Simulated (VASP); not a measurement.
**Se: geometry relaxation (part 1 of 3)**

System: Se (R-3m, 1 atom in the cell).
Method: Kohn-Sham DFT of a periodic cell, r2SCAN with rVV10, VASP PAW PBE potentials, recommended, no spin polarisation (VASP 6.6.1).

The structure derives from an entry of the Crystallography Open Database.

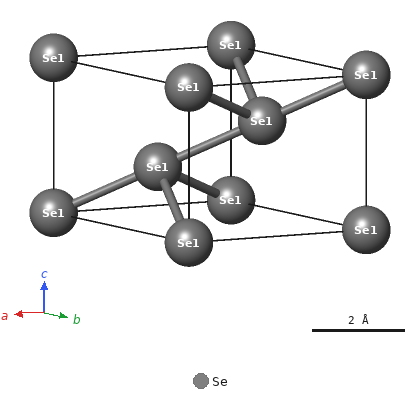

**Figure 1.** The starting structure (ball-and-stick view of the cell 3 times as large as that of the calculation, set on its symmetry axes, seen at an oblique angle; atoms are numbered from 1 in the order of the input). Near neighbours in the crystal (not all of them lie inside the picture): Se has 6 Se at 2.62 Å.

**INCAR**
```
SYSTEM = Se
ALGO = Normal
BPARAM = 11.95
CPARAM = 0.0093
EDIFF = 1E-7
EDIFFG = -0.002
ENCUT = 520
IBRION = 2
ISIF = 3
ISMEAR = 0
IVDW_NL = 2
LASPH = .True.
LCHARG = .False.
LMIXTAU = .True.
LREAL = .False.
LUSE_VDW = .True.
LWAVE = .False.
METAGGA = R2SCAN
NELM = 60
NSW = 80
PREC = Accurate
PSTRESS = 0.001
SIGMA = 0.1
```

**KPOINTS**
```
k-points
0
Gamma
  21 21 21
  0 0 0
```

**POSCAR**
```
Se                                      
1.0
    2.0299141367      1.1719719697      1.1643824050
   -2.0299141367      1.1719719697      1.1643824050
   -0.0000000000     -2.3439439394      1.1643824050
  Se            
     1
Direct
     0.0000000000000000    1.0000000000000000    0.0000000000000000
```

Run on 1 thread of AMD EPYC (Zen 3), 1656 GiB of memory available, shared host.

Command:
```bash
cat potpaw_PBE.64/Se/POTCAR > POTCAR
mpirun -np 1 vasp_std > vasp.out
```

**OSZICAR**
```
N       E                     dE             d eps       ncg     rms          rms(c)
DAV:   1    -0.870258139523E+00   -0.87026E+00   -0.32445E+03 12607   0.778E+02
DAV:   2    -0.144679889296E+02   -0.13598E+02   -0.12902E+02 17367   0.878E+01
DAV:   3    -0.146507234300E+02   -0.18273E+00   -0.18235E+00 14238   0.115E+01
DAV:   4    -0.146508896508E+02   -0.16622E-03   -0.16622E-03 19110   0.388E-01
DAV:   5    -0.146508897446E+02   -0.93751E-07   -0.94216E-07 14532   0.534E-03    0.572E+00
DAV:   6    -0.133225626475E+02    0.13283E+01   -0.23844E-01 16170   0.462E+00    0.361E+00
DAV:   7    -0.144593846879E+02   -0.11368E+01   -0.23738E-01 15316   0.443E+00    0.347E-01
DAV:   8    -0.135205771940E+02    0.93881E+00   -0.23093E-01 15561   0.439E+00    0.230E-01
DAV:   9    -0.135198628539E+02    0.71434E-03   -0.12826E-03 16751   0.434E-01    0.222E-01
DAV:  10    -0.135208442322E+02   -0.98138E-03   -0.16641E-04 15680   0.166E-01    0.140E-01
DAV:  11    -0.135229397195E+02   -0.20955E-02   -0.82839E-04 12642   0.387E-01    0.214E-01
DAV:  12    -0.135230196259E+02   -0.79906E-04   -0.19210E-05 17878   0.516E-02    0.233E-01
DAV:  13    -0.135230656002E+02   -0.45974E-04   -0.20336E-05 13167   0.554E-02    0.165E-01
DAV:  14    -0.135231283267E+02   -0.62726E-04   -0.30769E-05 15190   0.687E-02    0.768E-03
DAV:  15    -0.135231257356E+02    0.25911E-05   -0.75796E-07 14602   0.110E-02    0.230E-02
DAV:  16    -0.135231290185E+02   -0.32829E-05   -0.11889E-06 14259   0.134E-02    0.298E-02
DAV:  17    -0.135231305136E+02   -0.14952E-05   -0.87471E-07 13440   0.143E-02    0.594E-03
DAV:  18    -0.135231309043E+02   -0.39062E-06   -0.11833E-07 15841   0.429E-03    0.353E-04
DAV:  19    -0.135231308720E+02    0.32269E-07   -0.58215E-08  9156   0.374E-03
   1 F= -.13523120E+02 E0= -.13521863E+02  d E =-.135231E+02
       N       E                     dE             d eps       ncg     rms          rms(c)
DAV:   1    -0.148545759508E+02   -0.13314E+01   -0.61869E+01 12635   0.450E+01    0.653E+00
DAV:   2    -0.140896216522E+02    0.76495E+00   -0.26131E+00 14385   0.116E+01    0.406E+00
DAV:   3    -0.134414926951E+02    0.64813E+00   -0.80377E-01 13062   0.656E+00    0.189E+00
DAV:   4    -0.139654102318E+02   -0.52392E+00   -0.36181E-01 13643   0.426E+00    0.660E-01
DAV:   5    -0.135817628385E+02    0.38365E+00   -0.18644E-01 12488   0.350E+00    0.486E-01
DAV:   6    -0.136640221606E+02   -0.82259E-01   -0.19945E-02 15008   0.154E+00    0.812E-02
DAV:   7    -0.136678705770E+02   -0.38484E-02   -0.65665E-04 15960   0.242E-01    0.593E-02
DAV:   8    -0.136750225251E+02   -0.71519E-02   -0.23153E-03 13230   0.545E-01    0.321E-02
DAV:   9    -0.136759754655E+02   -0.95294E-03   -0.10825E-03 14357   0.251E-01    0.183E-02
DAV:  10    -0.136759783279E+02   -0.28624E-05   -0.25625E-05 14777   0.477E-02    0.181E-02
DAV:  11    -0.136759754429E+02    0.28850E-05   -0.18204E-06 15841   0.103E-02    0.181E-02
DAV:  12    -0.136759273712E+02    0.48072E-04   -0.61470E-05 12901   0.762E-02    0.508E-02
DAV:  13    -0.136760028892E+02   -0.75518E-04   -0.16256E-04 12488   0.121E-01    0.534E-02
DAV:  14    -0.136760204083E+02   -0.17519E-04   -0.10045E-05 13041   0.323E-02    0.654E-02
DAV:  15    -0.136760182449E+02    0.21634E-05   -0.88871E-07 13363   0.975E-03    0.662E-02
DAV:  16    -0.136760196510E+02   -0.14062E-05   -0.11829E-07 14728   0.315E-03    0.676E-02
DAV:  17    -0.136760196508E+02    0.24374E-09   -0.90687E-09  6405   0.846E-04
   2 F= -.13676004E+02 E0= -.13674429E+02  d E =-.152883E+00
       N       E                     dE             d eps       ncg     rms          rms(c)
DAV:   1    -0.141688601302E+02   -0.49284E+00   -0.14916E+01 12705   0.277E+01    0.443E+00
DAV:   2    -0.139027998485E+02    0.26606E+00   -0.34247E-01 14609   0.480E+00    0.195E+00
DAV:   3    -0.138173528360E+02    0.85447E-01   -0.27428E-01 13139   0.422E+00    0.829E-01
DAV:   4    -0.138238757545E+02   -0.65229E-02   -0.41082E-02 13041   0.196E+00    0.531E-01
DAV:   5    -0.138454720245E+02   -0.21596E-01   -0.77422E-03 13398   0.788E-01    0.721E-02
DAV:   6    -0.138456426942E+02   -0.17067E-03   -0.13612E-03 16030   0.473E-01    0.222E-02
DAV:   7    -0.138459853738E+02   -0.34268E-03   -0.28589E-04 13083   0.189E-01    0.112E-02
DAV:   8    -0.138459808709E+02    0.45029E-05   -0.70879E-06 18060   0.368E-02    0.288E-03
DAV:   9    -0.138459843751E+02   -0.35042E-05   -0.37143E-06 12691   0.247E-02    0.955E-04
DAV:  10    -0.138459851358E+02   -0.76064E-06   -0.45062E-07 13342   0.921E-03    0.592E-04
DAV:  11    -0.138459852694E+02   -0.13366E-06   -0.12618E-07 13083   0.454E-03    0.108E-04
DAV:  12    -0.138459852506E+02    0.18838E-07   -0.11121E-08  6510   0.137E-03
   3 F= -.13845972E+02 E0= -.13844571E+02  d E =-.322852E+00
       N       E                     dE             d eps       ncg     rms          rms(c)
DAV:   1    -0.138462110868E+02   -0.22582E-03   -0.75050E-03 12670   0.586E-01    0.910E-02
DAV:   2    -0.138460954452E+02    0.11564E-03   -0.21406E-04 14770   0.126E-01    0.443E-02
DAV:   3    -0.138460538610E+02    0.41584E-04   -0.14465E-04 12992   0.106E-01    0.119E-02
DAV:   4    -0.138460772786E+02   -0.23418E-04   -0.10209E-05 13811   0.324E-02    0.104E-02
DAV:   5    -0.138460786085E+02   -0.13299E-05   -0.16955E-06 14609   0.166E-02    0.217E-03
DAV:   6    -0.138460790819E+02   -0.47348E-06   -0.15272E-06 13293   0.167E-02    0.471E-04
DAV:   7    -0.138460793572E+02   -0.27529E-06   -0.11632E-07 13118   0.406E-03    0.318E-04
DAV:   8    -0.138460793620E+02   -0.47165E-08   -0.19108E-08  6762   0.187E-03
   4 F= -.13846066E+02 E0= -.13844672E+02  d E =-.322946E+00
       N       E                     dE             d eps       ncg     rms          rms(c)
DAV:   1    -0.138894768689E+02   -0.43398E-01   -0.18432E+00 12838   0.840E+00    0.664E-01
DAV:   2    -0.138814742641E+02    0.80026E-02   -0.35186E-02 14875   0.163E+00    0.385E-01
DAV:   3    -0.138793963779E+02    0.20779E-02   -0.16745E-02 13811   0.120E+00    0.921E-02
DAV:   4    -0.138814948071E+02   -0.20984E-02   -0.80214E-04 14616   0.331E-01    0.741E-02
DAV:   5    -0.138806835958E+02    0.81121E-03   -0.27752E-04 14637   0.161E-01    0.235E-02
DAV:   6    -0.138816129616E+02   -0.92937E-03   -0.28964E-04 12621   0.200E-01    0.847E-03
DAV:   7    -0.138816228263E+02   -0.98646E-05   -0.78042E-06 15995   0.298E-02    0.671E-03
DAV:   8    -0.138816205674E+02    0.22589E-05   -0.11016E-06 13286   0.110E-02    0.594E-03
DAV:   9    -0.138816215980E+02   -0.10306E-05   -0.13953E-05 12572   0.385E-02    0.321E-03
DAV:  10    -0.138816247823E+02   -0.31844E-05   -0.39602E-06 12565   0.201E-02    0.121E-03
DAV:  11    -0.138816248132E+02   -0.30878E-07   -0.23119E-08  8498   0.160E-03
   5 F= -.13881612E+02 E0= -.13880390E+02  d E =-.355453E-01
       N       E                     dE             d eps       ncg     rms          rms(c)
DAV:   1    -0.139697443824E+02   -0.88120E-01   -0.13486E+01 13447   0.224E+01    0.176E+00
DAV:   2    -0.139326057954E+02    0.37139E-01   -0.23438E-01 14819   0.426E+00    0.104E+00
DAV:   3    -0.139098015631E+02    0.22804E-01   -0.10978E-01 15015   0.292E+00    0.237E-01
DAV:   4    -0.139325591290E+02   -0.22758E-01   -0.11122E-02 14819   0.985E-01    0.196E-01
DAV:   5    -0.139254904135E+02    0.70687E-02   -0.32571E-03 13790   0.451E-01    0.105E-01
DAV:   6    -0.139332301579E+02   -0.77397E-02   -0.36185E-03 12551   0.612E-01    0.317E-02
DAV:   7    -0.139332639653E+02   -0.33807E-04   -0.83106E-05 17899   0.959E-02    0.229E-02
DAV:   8    -0.139332654097E+02   -0.14444E-05   -0.11204E-06 13496   0.123E-02    0.216E-02
DAV:   9    -0.139332577152E+02    0.76946E-05   -0.13204E-05 12614   0.420E-02    0.684E-03
DAV:  10    -0.139332870092E+02   -0.29294E-04   -0.17050E-05 12971   0.451E-02    0.141E-03
DAV:  11    -0.139332870472E+02   -0.38003E-07   -0.15504E-07 18319   0.405E-03
   6 F= -.13933274E+02 E0= -.13932127E+02  d E =-.872072E-01
       N       E                     dE             d eps       ncg     rms          rms(c)
DAV:   1    -0.139325786897E+02    0.70832E-03   -0.41320E+01 14854   0.393E+01    0.294E+00
DAV:   2    -0.139126012932E+02    0.19977E-01   -0.63107E-01 15260   0.691E+00    0.175E+00
DAV:   3    -0.138843355341E+02    0.28266E-01   -0.19946E-01 15029   0.427E+00    0.300E-01
DAV:   4    -0.139374514167E+02   -0.53116E-01   -0.56955E-02 13874   0.199E+00    0.239E-01
DAV:   5    -0.139230885851E+02    0.14363E-01   -0.19120E-02 13230   0.107E+00    0.158E-01
DAV:   6    -0.139374635263E+02   -0.14375E-01   -0.11844E-02 12677   0.927E-01    0.308E-02
DAV:   7    -0.139383449522E+02   -0.88143E-03   -0.53892E-04 13888   0.246E-01    0.163E-02
DAV:   8    -0.139383688883E+02   -0.23936E-04   -0.23680E-06 19131   0.166E-02    0.149E-02
DAV:   9    -0.139383887247E+02   -0.19836E-04   -0.25708E-05 12957   0.516E-02    0.688E-03
DAV:  10    -0.139384050481E+02   -0.16323E-04   -0.22792E-05 13454   0.509E-02    0.168E-03
DAV:  11    -0.139384049038E+02    0.14426E-06   -0.19772E-07 18095   0.555E-03    0.173E-03
DAV:  12    -0.139384052200E+02   -0.31616E-06   -0.40542E-08  8666   0.272E-03    0.141E-03
DAV:  13    -0.139384059229E+02   -0.70295E-06   -0.37292E-07 12964   0.751E-03    0.112E-03
DAV:  14    -0.139384059044E+02    0.18525E-07   -0.39441E-08  6727   0.275E-03
   7 F= -.13938392E+02 E0= -.13937269E+02  d E =-.923258E-01
       N       E                     dE             d eps       ncg     rms          rms(c)
DAV:   1    -0.139327285637E+02    0.56774E-02   -0.11256E+01 14539   0.210E+01    0.149E+00
DAV:   2    -0.139234438996E+02    0.92847E-02   -0.19185E-01 15260   0.379E+00    0.885E-01
DAV:   3    -0.139417032904E+02   -0.18259E-01   -0.53895E-02 15204   0.237E+00    0.123E-01
DAV:   4    -0.139487152936E+02   -0.70120E-02   -0.73976E-03 13993   0.936E-01    0.789E-02
DAV:   5    -0.139458344908E+02    0.28808E-02   -0.40207E-03 13503   0.650E-01    0.512E-02
DAV:   6    -0.139489020464E+02   -0.30676E-02   -0.22975E-03 12789   0.530E-01    0.996E-03
DAV:   7    -0.139490085040E+02   -0.10646E-03   -0.37007E-05 17857   0.632E-02    0.798E-03
DAV:   8    -0.139490032711E+02    0.52329E-05   -0.73249E-07 13846   0.928E-03    0.585E-03
DAV:   9    -0.139490140912E+02   -0.10820E-04   -0.30645E-06 12817   0.203E-02    0.541E-04
DAV:  10    -0.139490141056E+02   -0.14407E-07   -0.48464E-08 11935   0.219E-03
   8 F= -.13949000E+02 E0= -.13948052E+02  d E =-.102934E+00
       N       E                     dE             d eps       ncg     rms          rms(c)
DAV:   1    -0.139490312428E+02   -0.17152E-04   -0.67528E-01 14455   0.507E+00    0.372E-01
DAV:   2    -0.139483090961E+02    0.72215E-03   -0.10674E-02 15162   0.898E-01    0.221E-01
DAV:   3    -0.139487179444E+02   -0.40885E-03   -0.39652E-03 14875   0.639E-01    0.277E-02
DAV:   4    -0.139494661481E+02   -0.74820E-03   -0.25623E-04 14231   0.157E-01    0.218E-02
DAV:   5    -0.139490234893E+02    0.44266E-03   -0.13863E-04 14315   0.101E-01    0.183E-02
DAV:   6    -0.139495399102E+02   -0.51642E-03   -0.20179E-04 12649   0.139E-01    0.234E-03
DAV:   7    -0.139495415760E+02   -0.16658E-05   -0.34270E-06 19187   0.193E-02    0.196E-03
DAV:   8    -0.139495414886E+02    0.87412E-07   -0.32320E-09  9065   0.699E-04
   9 F= -.13949528E+02 E0= -.13948580E+02  d E =-.103461E+00
       N       E                     dE             d eps       ncg     rms          rms(c)
DAV:   1    -0.139503378193E+02   -0.79624E-03   -0.71213E-02 12628   0.179E+00    0.281E-01
DAV:   2    -0.139492971751E+02    0.10406E-02   -0.20367E-03 15239   0.369E-01    0.142E-01
DAV:   3    -0.139488845238E+02    0.41265E-03   -0.13682E-03 12530   0.308E-01    0.349E-02
DAV:   4    -0.139490763076E+02   -0.19178E-03   -0.57007E-05 15036   0.761E-02    0.315E-02
DAV:   5    -0.139490800546E+02   -0.37469E-05   -0.11071E-05 13272   0.429E-02    0.633E-03
DAV:   6    -0.139490852291E+02   -0.51745E-05   -0.69492E-06 12838   0.366E-02    0.161E-03
DAV:   7    -0.139490879546E+02   -0.27255E-05   -0.56751E-07 13937   0.915E-03    0.995E-04
DAV:   8    -0.139490886866E+02   -0.73200E-06   -0.27836E-07 13349   0.671E-03    0.317E-04
DAV:   9    -0.139490887171E+02   -0.30485E-07   -0.12335E-08  6930   0.116E-03
  10 F= -.13949075E+02 E0= -.13948112E+02  d E =0.452960E-03
       N       E                     dE             d eps       ncg     rms          rms(c)
DAV:   1    -0.139502699176E+02   -0.11812E-02   -0.37196E-02 12600   0.131E+00    0.206E-01
DAV:   2    -0.139497269194E+02    0.54300E-03   -0.10229E-03 15260   0.263E-01    0.103E-01
DAV:   3    -0.139495120136E+02    0.21491E-03   -0.70891E-04 12488   0.221E-01    0.262E-02
DAV:   4    -0.139496142017E+02   -0.10219E-03   -0.33961E-05 14672   0.592E-02    0.235E-02
DAV:   5    -0.139496203720E+02   -0.61703E-05   -0.65610E-06 13377   0.326E-02    0.672E-03
DAV:   6    -0.139496219555E+02   -0.15835E-05   -0.44778E-06 12761   0.296E-02    0.116E-03
DAV:   7    -0.139496233155E+02   -0.13601E-05   -0.25177E-07 14126   0.594E-03    0.755E-04
DAV:   8    -0.139496236723E+02   -0.35679E-06   -0.20562E-07 12971   0.562E-03    0.190E-04
DAV:   9    -0.139496236719E+02    0.48175E-09   -0.38255E-09  6447   0.724E-04
  11 F= -.13949610E+02 E0= -.13948658E+02  d E =-.821307E-04
       N       E                     dE             d eps       ncg     rms          rms(c)
DAV:   1    -0.139496237058E+02   -0.33479E-07   -0.22432E-06 13076   0.101E-02    0.152E-03
DAV:   2    -0.139496236854E+02    0.20426E-07   -0.60854E-08  7399   0.207E-03
  12 F= -.13949610E+02 E0= -.13948658E+02  d E =-.821432E-04
       N       E                     dE             d eps       ncg     rms          rms(c)
DAV:   1    -0.139496475915E+02   -0.23886E-04   -0.90972E-03 12614   0.643E-01    0.101E-01
DAV:   2    -0.139495158904E+02    0.13170E-03   -0.25901E-04 15253   0.132E-01    0.507E-02
DAV:   3    -0.139494618513E+02    0.54039E-04   -0.17484E-04 12488   0.110E-01    0.127E-02
DAV:   4    -0.139494864815E+02   -0.24630E-04   -0.78016E-06 14798   0.282E-02    0.114E-02
DAV:   5    -0.139494850903E+02    0.13912E-05   -0.15426E-06 13321   0.159E-02    0.273E-03
DAV:   6    -0.139494859868E+02   -0.89652E-06   -0.96648E-07 12852   0.138E-02    0.585E-04
DAV:   7    -0.139494863315E+02   -0.34472E-06   -0.63897E-08 13412   0.304E-03    0.376E-04
DAV:   8    -0.139494864535E+02   -0.12194E-06   -0.45463E-08 12565   0.269E-03    0.114E-04
DAV:   9    -0.139494864595E+02   -0.59999E-08   -0.12382E-09  6321   0.389E-04
  13 F= -.13949473E+02 E0= -.13948515E+02  d E =0.551503E-04
       N       E                     dE             d eps       ncg     rms          rms(c)
DAV:   1    -0.139497754780E+02   -0.28902E-03   -0.88631E-03 12600   0.638E-01    0.100E-01
DAV:   2    -0.139496458548E+02    0.12962E-03   -0.24561E-04 15267   0.129E-01    0.501E-02
DAV:   3    -0.139495953353E+02    0.50519E-04   -0.16897E-04 12488   0.108E-01    0.127E-02
DAV:   4    -0.139496200844E+02   -0.24749E-04   -0.78681E-06 14658   0.284E-02    0.114E-02
DAV:   5    -0.139496229478E+02   -0.28633E-05   -0.15474E-06 13384   0.159E-02    0.307E-03
DAV:   6    -0.139496231092E+02   -0.16141E-06   -0.10119E-06 12782   0.141E-02    0.569E-04
DAV:   7    -0.139496234327E+02   -0.32348E-06   -0.59930E-08 13489   0.291E-03    0.369E-04
DAV:   8    -0.139496235063E+02   -0.73641E-07   -0.47222E-08 12586   0.271E-03
  14 F= -.13949610E+02 E0= -.13948658E+02  d E =-.819630E-04
       N       E                     dE             d eps       ncg     rms          rms(c)
DAV:   1    -0.139496402099E+02   -0.16777E-04   -0.15747E-03 14546   0.246E-01    0.180E-02
DAV:   2    -0.139496384365E+02    0.17734E-05   -0.25437E-05 15176   0.439E-02    0.107E-02
DAV:   3    -0.139496398267E+02   -0.13902E-05   -0.92181E-06 14798   0.312E-02    0.131E-03
DAV:   4    -0.139496414231E+02   -0.15964E-05   -0.59244E-07 14238   0.790E-03    0.101E-03
DAV:   5    -0.139496405493E+02    0.87383E-06   -0.27903E-07 14434   0.480E-03    0.782E-04
DAV:   6    -0.139496415149E+02   -0.96563E-06   -0.40667E-07 12635   0.659E-03    0.113E-04
DAV:   7    -0.139496415221E+02   -0.72267E-08   -0.61099E-09  6538   0.826E-04
  15 F= -.13949628E+02 E0= -.13948677E+02  d E =-.180145E-04
```

Run time: the VASP run behind this took 68 min on one MPI rank of AMD EPYC 7R13 (Zen 3). The machine was shared, so the time is rough.
